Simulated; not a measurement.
# CH₂Al+ (quintet): trial inputs and their diagnosis

3 inputs are run for CH₂Al+ (quintet) as typed; the log has to tell whether the result can be used and what must change.

Computed with an electronic-structure code, Gaussian basis. Level: the settings change from run to run.

13 further runs of the same task are left out: 4 that didn't finish, 9 set aside as unsound or not needed.

### Step 1. What is computed

The geometry is a PBE0/def2-TZVP stationary point (not a proven minimum) of the parent state, kept for this charge and spin.

4 atoms, charge 1, spin multiplicity 5.

Atoms are counted from 1 here; the program's logs count them from 0.

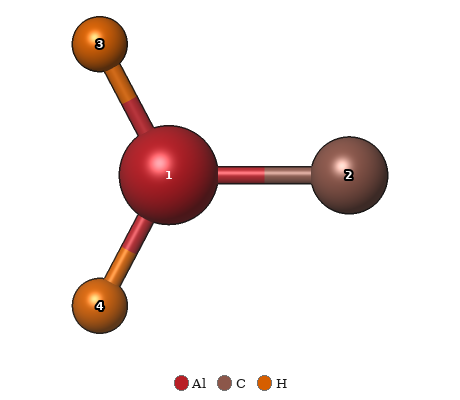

The geometry (aluminium red, carbon brown, hydrogen orange); atoms are numbered from 1 in the order of the file.

### Step 2. Attempt 1

in.yaml

```yaml
crystal:
  periodic: [false, false, false]
  atoms:
    - {symbol: Al, position_ang: [0.000000, 0.000000, 0.527635]}
    - {symbol: C, position_ang: [0.000000, 0.000000, -1.397228]}
    - {symbol: H, position_ang: [0.000000, 1.398998, 1.262610]}
    - {symbol: H, position_ang: [0.000000, -1.398998, 1.262610]}
basis:
  gaussian: {orbitals: 6-31G}
total_charge: 1
magnetization: {spin_polarized: false, initial_magnetization: 4}
hamiltonian: {xc: r2scan}
correlation: {active_space: {window: {electrons: 6, orbitals: 6}}}
accuracy: high
```

Run with:

```sh
$ dft run in.yaml --threads 1 --pin off --events-out ev --progress --plain --max-ram 2393MiB
```

The program printed:

```text
Error: invalid value for `correlation.active_space`: it starts from restricted Hartree–Fock orbitals; set hamiltonian.xc: hf without magnetization.spin_polarized
```

It took 0.03 s on 1 thread of Intel Xeon Platinum 8488C, shared host.

What is wrong: The run was refused. An active space is asked on a functional's orbitals. Cure: start from Hartree-Fock.

### Step 3. Attempt 2

in.yaml

```yaml
crystal:
  periodic: [false, false, false]
  atoms:
    - {symbol: Al, position_ang: [0.000000, 0.000000, 0.527635]}
    - {symbol: C, position_ang: [0.000000, 0.000000, -1.397228]}
    - {symbol: H, position_ang: [0.000000, 1.398998, 1.262610]}
    - {symbol: H, position_ang: [0.000000, -1.398998, 1.262610]}
basis:
  gaussian: {orbitals: 6-31G}
total_charge: 1
magnetization: {spin_polarized: false, initial_magnetization: 4}
correlation: {method: sc_nevpt2, electrons: valence, active_space: {window: {electrons: 6, orbitals: 6}, places: [1, 2]}}
scf: {lower_state_search: off}
```

Launched as before.

The program printed:

```text
Error: invalid value for `correlation.active_space`: name one of window, places and ras
```

Run time: 0.03 s. Hardware: 1 thread of Intel Xeon Platinum 8488C, shared host.

What is wrong: The run was refused. The active space is defined twice. Fix: keep one definition.

### Step 4. Attempt 3

in.yaml

```yaml
crystal:
  periodic: [false, false, false]
  atoms:
    - {symbol: Al, position_ang: [0.000000, 0.000000, 0.527635]}
    - {symbol: C, position_ang: [0.000000, 0.000000, -1.397228]}
    - {symbol: H, position_ang: [0.000000, 1.398998, 1.262610]}
    - {symbol: H, position_ang: [0.000000, -1.398998, 1.262610]}
basis:
  gaussian: {orbitals: 6-31G}
total_charge: 1
magnetization: {spin_polarized: false, initial_magnetization: 4}
correlation: {active_space: {window: {electrons: 6, orbitals: 6}, states: [{multiplicity: 5, irrep: E1u, weights: [1]}]}}
scf: {lower_state_search: off}
```

Launched as before.

The program printed:

```text
Functional definition: HF
  name "HF"
  cite "Fock, Z. Phys. 61, 126 (1930) doi:10.1007/BF01340294"
  parent pbe
  exchange = exact_x
  correlation = 0
these checks for a lower state are left out or cut short: stability, starts, cluster_reference, orbital_swaps, neighbouring_geometries, increment
577 factors; integrals over basis functions are off by at most 1.8e-7 eV
mean field evaluation 1: about -7626.1500 eV, gradient 1.6e1 eV
mean field evaluation 2: about -7626.1554 eV, gradient 1.6e1 eV
mean field evaluation 4: about -7628.1656 eV, gradient 3.5e0 eV
mean field evaluation 8: about -7628.4235 eV, gradient 2.0e-1 eV
mean field evaluation 16: about -7628.4240 eV, gradient 2.7e-4 eV
mean field -7628.42400220 eV, -280.3394113493 hartree, gradient 5.8e-7 eV, S^2 6.000000; 0 other end points of the search recorded, 0 dependent functions left out
reference -7628.42400220 eV, -280.3394113493 hartree; 12, 8 occupied and 14, 18 virtual orbitals, 577 factors
Error: the irrep E1u is not accepted for these orbitals, which take A1, B1, B2, A2, or 1 to 4
```

It took 0.21 s on 1 thread of Intel Xeon Platinum 8488C, shared host.

Diagnosis: The run stopped with an error. The symmetry label isn't in the molecule's group. Fix: name an irrep that the log lists.

### Step 5. Summary

```
attempt              level                ended                                                cause    time
      1  CASSCF(6,6)/6-31G              refused  an active space is asked on a functional's orbitals  0.03 s
      2  NEVPT2(6,6)/6-31G              refused                    the active space is defined twice  0.03 s
      3  CASSCF(6,6)/6-31G  stopped by an error     the symmetry label isn't in the molecule's group  0.21 s
```

2 refused, 1 stopped by an error.
